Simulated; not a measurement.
## Charge state +2 of V_O (site 1) in PdSO4 (C2/c)

Wanted: the geometry of V_O (site 1) at charge +2 in PdSO4 (C2/c), and the states that it brings. We take a cell of 48 host atoms with 1 O taken out.

Main program and level: unnamed code; plane-wave PAW DFT, LDA and PBEsol; relaxation and single points of a defect supercell at fixed charge in a uniform background.

## Step 1: Set-up

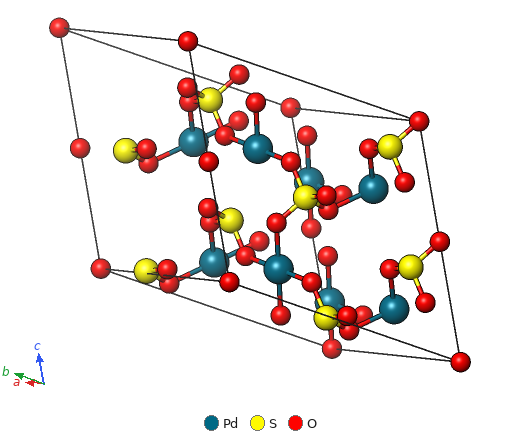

The cell as given, from a free direction (palladium blue, sulfur yellow, oxygen red). Bonds to atoms that aren't drawn are left out. Some periodic images of atoms are drawn too.

The cell holds 47 atoms: 8 Pd, 8 S and 31 O. Cell: a = 9.663 Å, b = 9.355 Å, c = 9.505 Å, α = 61.6°, β = 72.9°, γ = 59.9°. It derives from PdSO4 (space group C2/c). Nearest the centre at fractional (0.646, 0.442, 0.569): S11 at 1.48 Å, Pd8 at 1.98 Å, O23 at 2.38 Å, O19 at 2.42 Å, O43 at 2.46 Å, O20 at 2.70 Å, O26 at 2.90 Å, O37 at 2.93 Å. The cell carries charge +2.

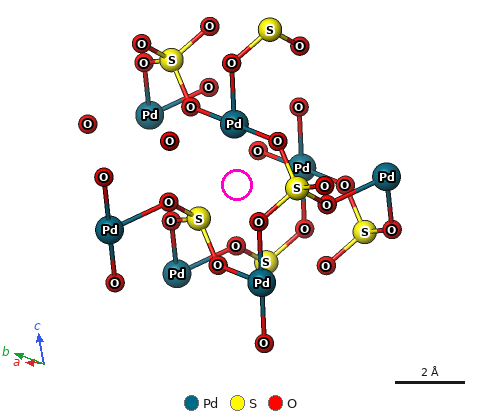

The atoms within 5 Å of the centre. A ring marks the centre wherever it is empty. Bonds to atoms that aren't drawn are left out.

The host's dielectric constants go in as inputs: principal values (3.84, 4.15, 4.88) for the electrons alone, principal values (5.25, 5.51, 6.63) with the ions, computed on the host (DFPT, LDA).

The cell's shortest repeat is 9.4 Å.

## Step 2: Geometry, LDA

The atoms start from small random displacements. Forces are taken at the zone centre alone. The cell holds 2 electrons fewer than the neutral one, with a uniform background that keeps it neutral on the whole.

A first try with fixed occupations did not converge (80 cycles in all, 15 s). This run has a Fermi–Dirac width of 0.01 eV.

Contents of qp2.relax_smeared/input.yaml:

```yaml
crystal:
  lattice:
    - [-1.42657716, 6.12807884, 7.33403618]
    - [5.839451, 0.0, 7.30859539]
    - [7.26602816, 6.12807884, -0.02544079]
  atoms:
    - { symbol: Pd, position: [0.0, 0.5, 0.25] }
    - { symbol: Pd, position: [0.0, 0.5, 0.75] }
    - { symbol: Pd, position: [0.5, 0.0, 0.25] }
    - { symbol: Pd, position: [0.5, 0.0, 0.75] }
    - { symbol: Pd, position: [0.0, 0.0, 0.25] }
    - { symbol: Pd, position: [0.0, 0.0, 0.75] }
    - { symbol: Pd, position: [0.5, 0.5, 0.25] }
    - { symbol: Pd, position: [0.5, 0.5, 0.75] }
    - { symbol: S, position: [0.16438626, 0.08561374, 0.41438626] }
    - { symbol: S, position: [0.16438626, 0.08561374, 0.91438626] }
    - { symbol: S, position: [0.66438626, 0.58561374, 0.41438626] }
    - { symbol: S, position: [0.66438626, 0.58561374, 0.91438626] }
    - { symbol: S, position: [0.33561374, 0.41438626, 0.08561374] }
    - { symbol: S, position: [0.33561374, 0.41438626, 0.58561374] }
    - { symbol: S, position: [0.83561374, 0.91438626, 0.08561374] }
    - { symbol: S, position: [0.83561374, 0.91438626, 0.58561374] }
    - { symbol: O, position: [0.16635356, 0.04505252, 0.28044555] }
    - { symbol: O, position: [0.16635356, 0.04505252, 0.78044555] }
    - { symbol: O, position: [0.66635356, 0.54505252, 0.28044555] }
    - { symbol: O, position: [0.66635356, 0.54505252, 0.78044555] }
    - { symbol: O, position: [0.03044555, 0.25814837, 0.41635356] }
    - { symbol: O, position: [0.03044555, 0.25814837, 0.91635356] }
    - { symbol: O, position: [0.53044555, 0.75814837, 0.41635356] }
    - { symbol: O, position: [0.53044555, 0.75814837, 0.91635356] }
    - { symbol: O, position: [0.33364644, 0.45494748, 0.21955445] }
    - { symbol: O, position: [0.33364644, 0.45494748, 0.71955445] }
    - { symbol: O, position: [0.83364644, 0.95494748, 0.21955445] }
    - { symbol: O, position: [0.83364644, 0.95494748, 0.71955445] }
    - { symbol: O, position: [0.46955445, 0.24185163, 0.08364644] }
    - { symbol: O, position: [0.46955445, 0.24185163, 0.58364644] }
    - { symbol: O, position: [0.96955445, 0.74185163, 0.08364644] }
    - { symbol: O, position: [0.96955445, 0.74185163, 0.58364644] }
    - { symbol: O, position: [0.18101711, 0.40693503, 0.10443972] }
    - { symbol: O, position: [0.18101711, 0.40693503, 0.60443972] }
    - { symbol: O, position: [0.68101711, 0.90693503, 0.10443972] }
    - { symbol: O, position: [0.68101711, 0.90693503, 0.60443972] }
    - { symbol: O, position: [0.35443972, 0.55760814, 0.43101711] }
    - { symbol: O, position: [0.35443972, 0.55760814, 0.93101711] }
    - { symbol: O, position: [0.85443972, 0.05760814, 0.43101711] }
    - { symbol: O, position: [0.85443972, 0.05760814, 0.93101711] }
    - { symbol: O, position: [0.31898289, 0.09306497, 0.39556028] }
    - { symbol: O, position: [0.31898289, 0.09306497, 0.89556028] }
    - { symbol: O, position: [0.81898289, 0.59306497, 0.39556028] }
    - { symbol: O, position: [0.81898289, 0.59306497, 0.89556028] }
    - { symbol: O, position: [0.14556028, 0.94239186, 0.06898289] }
    - { symbol: O, position: [0.14556028, 0.94239186, 0.56898289] }
    - { symbol: O, position: [0.64556028, 0.44239186, 0.06898289] }
  host:
    repeats: [1, 1, 1]
    atoms:
      - { symbol: Pd, position: [0.0, 0.5, 0.25] }
      - { symbol: Pd, position: [0.0, 0.5, 0.75] }
      # ... 46 more atoms of the perfect host
total_charge: 2
basis:
  ecutwfc: 420
  xc_grid: 2
hamiltonian:
  xc: lda
kpoints:
  mp_grid: { grid: [1, 1, 1] }
scf:
  occupations: { method: fermi_dirac, width: 0.01 }
  max_iter: 80
output:
  forces: true
  charged_corrections:
    epsilon: [[4.16, 0.0, -0.48], [0.0, 4.15, 0.0], [-0.48, 0.0, 4.56]]
    static_epsilon: [[5.67, 0.0, -0.63], [0.0, 5.51, 0.0], [-0.63, 0.0, 6.21]]
    defect_position: [0.643647, 0.451239, 0.564137]
relax:
  f_tol: 0.02
  max_steps: 80
  random_displacement: { seed: 2944 }
checkpoint:
  write: "../qp2.relax_smeared.run"
  compress: false
  write_wavefunctions: true
  write_every: 100000
```

Started as:

```sh
> dft run input.yaml --threads 4 --pin off --max-ram 6594MiB --backend cpu --events-out ev --progress --plain --runs-dir out
```

Numbers of over 12 decimals in the logs are rounded to 6 here.

The program printed:

```text
[... repeated set-up lines and file paths are left out, and long positions are rounded to six places ...]
Engine: dft, aarch64-unknown-linux-gnu
Pseudopotentials: kind: paw
Pseudopotential: Pd, paw, valence charge 18, recommended cutoff 420 eV (normal), Pd.paw
Pseudopotential: S, paw, valence charge 6, recommended cutoff 420 eV (normal), S.paw
Pseudopotential: O, paw, valence charge 6, recommended cutoff 420 eV (normal), O.paw
Functional definition: SPW92
  exchange = slater_x
  correlation = pw_c
Crystal: 47 atoms, lattice volume = 652.677 Å³
Basis set: ecut = 420 eV, 12737 PW (Γ), exchange–correlation on 144×128×128 points (8 copies of the dense FFT grid, shifted against one another)
Bands: 235, of which v1, the nominal top of the filled ones, is band 188 counted from 1 (187 counted from 0)
Symmetry: 1 space group operations
k-points: 1
Non-local potential: Pd, projectors of the file, l = 0: 2, l = 1: 2, l = 2: 2, l = 3: 1
Non-local potential: S, projectors of the file, l = 0: 2, l = 1: 2, l = 2: 2
Non-local potential: O, projectors of the file, l = 0: 2, l = 1: 2, l = 2: 1
PAW form: soft (Blöchl's): semilocal exchange-correlation on the pseudo side does not see the compensation charge
PAW frozen core: Pd, regenerated for the run's functional, and the local potential with it (the file was generated under x = pbe(κ = 0.804, μ = 0.219515), c = pbe(β = 0.066725))
PAW frozen core: S, regenerated for the run's functional, and the local potential with it (the file was generated under x = pbe(κ = 0.804, μ = 0.219515), c = pbe(β = 0.066725))
PAW frozen core: O, regenerated for the run's functional, and the local potential with it (the file was generated under x = pbe(κ = 0.804, μ = 0.219515), c = pbe(β = 0.066725))
PAW one-centre angular grid: Pd, 590 points (default); XC on 64 Gauss nodes
PAW one-centre angular grid: S, 110 points (default); XC on 64 Gauss nodes
PAW one-centre angular grid: O, 110 points (default); XC on 64 Gauss nodes
Initial density: superposition of atomic densities (neutral atoms scaled as one to the charged cell's electrons: chi_scale 0, normalization atom), corrected by the library's trained network
Initial wavefunctions: pseudopotential atomic-orbital guess
Functional: x = slater, c = lda
SCF iter   1: F=—  HF=-78898.964003 eV  |F-HF|=—  |Δ(HF+E_count)|=         —  Δρ=2.27e-2  dr2=3.43e0  ethr=1.77e-3  ⟨swp⟩=5.0  Hψ=878  notcnv=0  defer=38
preconditioner: auto → LDOS  [insulator: Δε(μ)=0.022 eV  Ē_g=14.060 eV  σ=0.010 eV  W_gap=0.51  n_scr=170 (ndim 8)  ℏωp=25.7 eV  f_vac=0.224  D(μ)=74.27/eV (n_scr^D=1026)  ε∞_Penn≈4.3  β→1.0]
SCF iter   2: F=—  HF=-78898.796853 eV  |F-HF|=—  |Δ(HF+E_count)|=   1.67e-1  Δρ=2.06e-2  dr2=1.62e0  ethr=9.12e-4  ⟨swp⟩=2.0  Hψ=458  notcnv=0  defer=38
SCF iter   3: F=—  HF=-78898.477374 eV  |F-HF|=—  |Δ(HF+E_count)|=   3.19e-1  Δρ=6.63e-3  dr2=2.24e-1  ethr=4.30e-4  ⟨swp⟩=2.0  Hψ=381  notcnv=0  defer=38
SCF iter   4: F=—  HF=-78898.459602 eV  |F-HF|=—  |Δ(HF+E_count)|=   1.78e-2  Δρ=4.71e-3  dr2=1.53e-1  ethr=5.96e-5  ⟨swp⟩=2.0  Hψ=364  notcnv=0  defer=38
SCF iter   5: F=—  HF=-78898.452443 eV  |F-HF|=—  |Δ(HF+E_count)|=   7.16e-3  Δρ=3.06e-3  dr2=8.19e-2  ethr=4.08e-5  ⟨swp⟩=2.0  Hψ=198  notcnv=0  defer=38
SCF iter   6: F=—  HF=-78898.448638 eV  |F-HF|=—  |Δ(HF+E_count)|=   3.80e-3  Δρ=2.45e-3  dr2=5.93e-2  ethr=2.18e-5  ⟨swp⟩=1.0  Hψ=197  notcnv=0  defer=38
SCF iter   7: F=—  HF=-78898.446703 eV  |F-HF|=—  |Δ(HF+E_count)|=   1.93e-3  Δρ=1.92e-3  dr2=3.57e-2  ethr=1.58e-5  ⟨swp⟩=1.0  Hψ=197  notcnv=0  defer=38
SCF iter   8: F=—  HF=-78898.445704 eV  |F-HF|=—  |Δ(HF+E_count)|=   1.00e-3  Δρ=2.35e-3  dr2=3.87e-2  ethr=9.48e-6  ⟨swp⟩=1.0  Hψ=197  notcnv=0  defer=38
SCF iter   9: F=—  HF=-78898.444109 eV  |F-HF|=—  |Δ(HF+E_count)|=   1.59e-3  Δρ=1.07e-3  dr2=1.37e-2  ethr=9.48e-6  ⟨swp⟩=1.0  Hψ=271  notcnv=0  defer=38
SCF iter  10: F=—  HF=-78898.443517 eV  |F-HF|=—  |Δ(HF+E_count)|=   5.92e-4  Δρ=8.94e-4  dr2=8.03e-3  ethr=3.65e-6  ⟨swp⟩=1.0  Hψ=197  notcnv=0  defer=38
SCF iter  11: F=—  HF=-78898.442522 eV  |F-HF|=—  |Δ(HF+E_count)|=   9.95e-4  Δρ=4.90e-4  dr2=2.62e-3  ethr=2.14e-6  ⟨swp⟩=1.0  Hψ=197  notcnv=0  defer=38
SCF iter  12: F=—  HF=-78898.442454 eV  |F-HF|=—  |Δ(HF+E_count)|=   6.74e-5  Δρ=3.50e-4  dr2=1.28e-3  ethr=6.96e-7  ⟨swp⟩=1.0  Hψ=197  notcnv=0  defer=38
SCF iter  13: F=—  HF=-78898.442406 eV  |F-HF|=—  |Δ(HF+E_count)|=   4.80e-5  Δρ=1.84e-4  dr2=3.43e-4  ethr=3.41e-7  ⟨swp⟩=1.0  Hψ=197  notcnv=0  defer=38
SCF iter  14: F=—  HF=-78898.442389 eV  |F-HF|=—  |Δ(HF+E_count)|=   1.76e-5  Δρ=1.11e-4  dr2=1.24e-4  ethr=9.12e-8  ⟨swp⟩=1.0  Hψ=197  notcnv=0  defer=38
SCF iter  15: F=—  HF=-78898.442383 eV  |F-HF|=—  |Δ(HF+E_count)|=   5.50e-6  Δρ=8.17e-5  dr2=6.09e-5  ethr=3.29e-8  ⟨swp⟩=2.0  Hψ=202  notcnv=0  defer=38
SCF iter  16: F=—  HF=-78898.442379 eV  |F-HF|=—  |Δ(HF+E_count)|=   3.77e-6  Δρ=6.15e-5  dr2=2.87e-5  ethr=1.62e-8  ⟨swp⟩=2.0  Hψ=213  notcnv=0  defer=38
SCF iter  17: F=—  HF=-78898.442377 eV  |F-HF|=—  |Δ(HF+E_count)|=   1.90e-6  Δρ=4.28e-5  dr2=1.23e-5  ethr=7.65e-9  ⟨swp⟩=1.0  Hψ=197  notcnv=0  defer=38
SCF iter  18: F=-78898.442372 eV  HF=-78898.442376 eV  |F-HF|=4.46e-6  |Δ(HF+E_count)|=   1.01e-6  Δρ=2.35e-5  dr2=4.92e-6  ethr=2.66e-9  ⟨swp⟩=3.0  Hψ=553  notcnv=0
SCF 1 converged in 18 iterations: F = -78898.442372 eV  dr2 = 4.92e-6
  greatest PAW one-centre occupation: 0.998 electrons in one spin orbital (limit 2), on the Pd atom at site 7 (counted from 0), in its partial waves of l = 0
relax step   1: F+E_penalty+E_count = -78898.44237188 eV  Δ(F+E_penalty+E_count) = +0.000e0 eV  max|allowed force component| = 6.557e0 eV/Å  Δτ_max = 0.0000 Å  (18 SCF iters, dr2 threshold 1.00e-5 eV, accepted)
[... the SCF cycles and remarks between the steps are left out from here to the last step ...]
relax step   2: F+E_penalty+E_count = -78900.89228845 eV  Δ(F+E_penalty+E_count) = -2.450e0 eV  max|allowed force component| = 3.936e0 eV/Å  Δτ_max = 0.1499 Å  (12 SCF iters, dr2 threshold 1.00e-4 eV, accepted)
relax step   3: F+E_penalty+E_count = -78902.28134364 eV  Δ(F+E_penalty+E_count) = -1.389e0 eV  max|allowed force component| = 1.487e0 eV/Å  Δτ_max = 0.2000 Å  (12 SCF iters, dr2 threshold 1.00e-4 eV, accepted)
relax step   4: F+E_penalty+E_count = -78902.52097694 eV  Δ(F+E_penalty+E_count) = -2.396e-1 eV  max|allowed force component| = 4.190e-1 eV/Å  Δτ_max = 0.1463 Å  (10 SCF iters, dr2 threshold 1.00e-4 eV, accepted)
relax step   5: F+E_penalty+E_count = -78902.53921753 eV  Δ(F+E_penalty+E_count) = -1.824e-2 eV  max|allowed force component| = 4.067e-1 eV/Å  Δτ_max = 0.1206 Å  (12 SCF iters, dr2 threshold 1.40e-5 eV, accepted)
relax step   6: F+E_penalty+E_count = -78902.56010422 eV  Δ(F+E_penalty+E_count) = -2.089e-2 eV  max|allowed force component| = 8.979e-2 eV/Å  Δτ_max = 0.0594 Å  (10 SCF iters, dr2 threshold 1.31e-5 eV, accepted)
relax step   7: F+E_penalty+E_count = -78902.56160824 eV  Δ(F+E_penalty+E_count) = -1.504e-3 eV  max|allowed force component| = 5.493e-2 eV/Å  Δτ_max = 0.0135 Å  (11 SCF iters, dr2 threshold 5.04e-7 eV, accepted)
relax step   8: F+E_penalty+E_count = -78902.55582539 eV  Δ(F+E_penalty+E_count) = +5.783e-3 eV  max|allowed force component| = 1.774e-1 eV/Å  Δτ_max = 0.1091 Å  (15 SCF iters, rejected (line search))
relax step   9: F+E_penalty+E_count = -78902.56281826 eV  Δ(F+E_penalty+E_count) = -1.210e-3 eV  max|allowed force component| = 4.685e-2 eV/Å  Δτ_max = 0.0305 Å  (15 SCF iters, accepted)
relax step  10: F+E_penalty+E_count = -78902.56067933 eV  Δ(F+E_penalty+E_count) = +2.139e-3 eV  max|allowed force component| = 9.070e-2 eV/Å  Δτ_max = 0.0920 Å  (12 SCF iters, dr2 threshold 8.21e-7 eV, rejected (line search))
SCF iter   1: F=—  HF=-78902.573283 eV  |F-HF|=—  |Δ(HF+E_count)|=         —  Δρ=5.61e-3  dr2=4.18e-2  ethr=1.09e-4  ⟨swp⟩=6.0  Hψ=643  notcnv=0  defer=38
SCF iter   2: F=—  HF=-78902.566694 eV  |F-HF|=—  |Δ(HF+E_count)|=   6.59e-3  Δρ=1.55e-3  dr2=7.28e-3  ethr=1.11e-5  ⟨swp⟩=3.0  Hψ=476  notcnv=0  defer=38
SCF iter   3: F=—  HF=-78902.564605 eV  |F-HF|=—  |Δ(HF+E_count)|=   2.09e-3  Δρ=7.07e-4  dr2=2.35e-3  ethr=1.94e-6  ⟨swp⟩=2.0  Hψ=394  notcnv=0  defer=38
SCF iter   4: F=—  HF=-78902.564231 eV  |F-HF|=—  |Δ(HF+E_count)|=   3.75e-4  Δρ=3.53e-4  dr2=4.42e-4  ethr=6.24e-7  ⟨swp⟩=2.0  Hψ=227  notcnv=0  defer=38
SCF iter   5: F=—  HF=-78902.564207 eV  |F-HF|=—  |Δ(HF+E_count)|=   2.31e-5  Δρ=1.67e-4  dr2=2.35e-4  ethr=1.18e-7  ⟨swp⟩=1.0  Hψ=197  notcnv=0  defer=38
SCF iter   6: F=—  HF=-78902.564166 eV  |F-HF|=—  |Δ(HF+E_count)|=   4.16e-5  Δρ=1.37e-4  dr2=1.61e-4  ethr=6.25e-8  ⟨swp⟩=1.0  Hψ=197  notcnv=0  defer=38
SCF iter   7: F=—  HF=-78902.564188 eV  |F-HF|=—  |Δ(HF+E_count)|=   2.24e-5  Δρ=7.15e-5  dr2=4.43e-5  ethr=4.29e-8  ⟨swp⟩=1.0  Hψ=197  notcnv=0  defer=38
SCF iter   8: F=—  HF=-78902.563546 eV  |F-HF|=—  |Δ(HF+E_count)|=   6.43e-4  Δρ=3.76e-5  dr2=1.57e-5  ethr=1.18e-8  ⟨swp⟩=1.0  Hψ=197  notcnv=0  defer=38
SCF iter   9: F=—  HF=-78902.563545 eV  |F-HF|=—  |Δ(HF+E_count)|=   6.87e-7  Δρ=2.33e-5  dr2=6.81e-6  ethr=4.18e-9  ⟨swp⟩=2.0  Hψ=198  notcnv=0  defer=38
SCF iter  10: F=—  HF=-78902.563545 eV  |F-HF|=—  |Δ(HF+E_count)|=   3.24e-7  Δρ=1.63e-5  dr2=3.11e-6  ethr=1.81e-9  ⟨swp⟩=2.0  Hψ=198  notcnv=0  defer=38
SCF iter  11: F=—  HF=-78902.563544 eV  |F-HF|=—  |Δ(HF+E_count)|=   2.06e-7  Δρ=1.15e-5  dr2=1.30e-6  ethr=8.27e-10  ⟨swp⟩=2.0  Hψ=236  notcnv=0  defer=38
SCF iter  12: F=—  HF=-78902.563544 eV  |F-HF|=—  |Δ(HF+E_count)|=   1.04e-7  Δρ=4.78e-6  dr2=2.10e-7  ethr=3.46e-10  ⟨swp⟩=1.0  Hψ=197  notcnv=0  defer=38
SCF iter  13: F=-78902.563544 eV  HF=-78902.563544 eV  |F-HF|=8.03e-8  |Δ(HF+E_count)|=   1.74e-8  Δρ=3.12e-6  dr2=8.85e-8  ethr=2.66e-11  ⟨swp⟩=4.0  Hψ=659  notcnv=0
SCF 11 converged in 13 iterations: F = -78902.563544 eV  dr2 = 8.85e-8
relax step  11: F+E_penalty+E_count = -78902.56354412 eV  Δ(F+E_penalty+E_count) = -7.259e-4 eV  max|allowed force component| = 1.195e-2 eV/Å  Δτ_max = 0.0247 Å  (13 SCF iters, accepted)
NSCF: frozen V_eff on 1 k-points
the band table was solved once a step of the walk had ended and its energy, with any forces and stress, was formed, with the checks that follow a solve (955 applications of the Hamiltonian). They found nothing against the state; [...]
SCF converged after 13 iterations
Free energy (F): -78902.563544 eV
Harris-Foulkes:  -78902.563544 eV  (|F-HF|=8.03e-8)
Internal energy: -78902.543745 eV  (E = F + TS)
E sigma→0 (E₀):  -78902.553645 eV
Entropy (-TS):   -0.019799 eV (-0.421 meV/atom)
Fermi energy:    4.936557 eV
--- Per-component energies (eV) ---
  E_band       = -4225.928272
  E_kinetic    = 10419.844536
  E_local      = -42106.020830  (includes V_loc(G=0)·N_el)
  E_nonlocal   = 3560.215085
  E_hartree    = 16488.525633
  E_xc         = -4317.193728
  E_vxc        = -5230.879738  (∫ρ·V_xc dr)
  E_paw        = -38101.824548  (= ΣΔE_a)
  E_vpaw       = -3846.221794  (= ΣTr[D̂ρ^β])
  E_aug_tail   = 0.079491  (compensation charges beyond the density's cutoff)
  E_ewald      = -24855.845402
  E_core_change = 9.676016  (= ΣΔE_core)
  E_smearing   = -0.019799  (= −TS)
  E_closure    = 0.000000  (closes the sum)
  E_deformation_potential = 23.817225  (in the stress; not in F)
  Σ components = -78902.563544   (vs F -78902.563544, Δ=0.00e0)
--- Forces (eV/Å), atoms counted from 1 ---
  atom   1  Pd    -0.00125537     0.00101086    -0.00200065
  atom   2  Pd    -0.00047253     0.00039796     0.00213340
  [... 5 atoms left out ...]
  atom   8  Pd    -0.00142734    -0.00107567    -0.00140082
  [... 2 atoms left out ...]
  atom  11  S     -0.00723085    -0.00095272    -0.00170223
  [... 2 atoms left out ...]
  atom  14  S     -0.00373504     0.00226739    -0.00068474
  [... 4 atoms left out ...]
  atom  19  O      0.00411779     0.00169475    -0.00094773
  atom  20  O     -0.00201771    -0.00246877    -0.00128130
  [... 2 atoms left out ...]
  atom  23  O     -0.00042158    -0.00431427     0.00368522
  [... 2 atoms left out ...]
  atom  26  O      0.00124175    -0.00064505    -0.00030330
  [... 3 atoms left out ...]
  atom  30  O      0.00028005    -0.00086940     0.00036517
  [... 6 atoms left out ...]
  atom  37  O     -0.00075534    -0.00193480    -0.00031633
  [... 5 atoms left out ...]
  atom  43  O      0.00145179     0.00236801     0.00304681
  [... 4 atoms left out ...]
  max |Σ_I F_I| component: 4.90e-5 eV/Å
--- Charged-cell corrections in eV (Makov–Payne, q = +2.000 e, ε = [[5.670, 0.000, -0.630], [0.000, 5.510, 0.000], [-0.630, 0.000, 6.210]]) ---
  F (periodic)     = -78902.563544  (uncorrected; the corrections below are reported, never added to it)
  E_corr1          = +1.661367  (monopole, q²α_M/2ε̄L, of the cell on which ε is isotropic)
  F Makov-Payne    = -78900.902178  (F + E_corr1; no measured alignment; for a localised charge, not one spread in a band: unchecked)
  no potential alignment in this run, which stands beside a crystal: run the host's input off dft write-host-input, and read the two finished runs by dft place-levels (neither reads a slab, a wire or a sheet, whose cell leaves a vacuum)
--- Band table (eV) ---
  k-point 0: bands = ["-79.0088", "-78.9754", "-78.9601", "-78.9398", [... 227 left out ...] "13.4452", "13.5294", "13.5351", "13.5876"]
--- Relaxed structure (11 steps of the walk, 9 accepted, 0 SCFs on fresh bases) ---
  F+E_penalty+E_count = -78902.56354412 eV   max|allowed force component| = 1.195e-2 eV/Å
  atoms:
    - { symbol: Pd, position: [-0.008185, 0.500932, 0.261930] }
    - { symbol: Pd, position: [0.005170, 0.500373, 0.753152] }
    [... 5 atoms left out ...]
    - { symbol: Pd, position: [0.522633, 0.508838, 0.716691] }
    [... 2 atoms left out ...]
    - { symbol: S, position: [0.648162, 0.578290, 0.454751] }
    [... 2 atoms left out ...]
    - { symbol: S, position: [0.339230, 0.411818, 0.578440] }
    [... 4 atoms left out ...]
    - { symbol: O, position: [0.660733, 0.502140, 0.339788] }
    - { symbol: O, position: [0.683992, 0.539676, 0.775337] }
    [... 2 atoms left out ...]
    - { symbol: O, position: [0.518182, 0.768573, 0.412440] }
    [... 2 atoms left out ...]
    - { symbol: O, position: [0.352572, 0.457811, 0.701261] }
    [... 3 atoms left out ...]
    - { symbol: O, position: [0.470176, 0.238007, 0.575610] }
    [... 6 atoms left out ...]
    - { symbol: O, position: [0.347704, 0.555652, 0.419101] }
    [... 5 atoms left out ...]
    - { symbol: O, position: [0.811410, 0.572630, 0.430396] }
    [... 4 atoms left out ...]
```

Wall time 46 s (4 threads of Arm Neoverse V2, shared host); peak memory 0.77 GiB; 2.8 min of CPU time.

(Continued in part 2 of 3.)

[Logs are printed without paths, hosts, clocks, repeated set-up lines and the standing remarks that a program may print on its own settings, such as how far it seeks lower states.]

[Hosts, paths, dates, database ids (printed as entryN), source tags and the programs' standing remarks are cut or masked in the printed files.]

[A defect's name tells the site on which it was built; relaxed atoms can leave that site.]

[For some hosts the program warned that the k-mesh of the response run may be too coarse for force constants and the static dielectric constant; such warnings are not shown here.]
